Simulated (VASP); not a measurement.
# Electronic density of states of Cu

Copper (Cu) (space group Fm3̄m, No. 225); a = 3.518 Å. Calculated in VASP with the LDA functional (19 × 19 × 19 k-points). The cell was relaxed with LDA. Zero is the Fermi level.

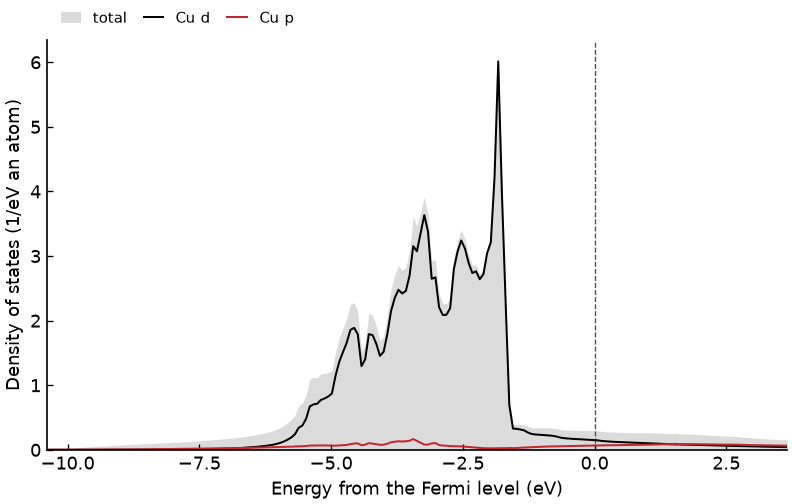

At the Fermi level there are 0.29 states per eV and atom. That is little beside the 0.99 that the 2 eV below average. From about −9.9 eV up to zero the filled states follow one another without a break and hold 11 electrons an atom; taken together they are mostly Cu d (about 85 %). The curves by orbital and the shares of the total count only what lies inside spheres round the atoms; the rest lies between them.

Cost of the run (VASP, SCF and DOS, LDA, Cu, 1 atom, k-mesh 19×19×19, cutoff 400 eV): 25 s of wall time on 2 MPI ranks of AMD EPYC 7R43 (Zen 3), shared host.
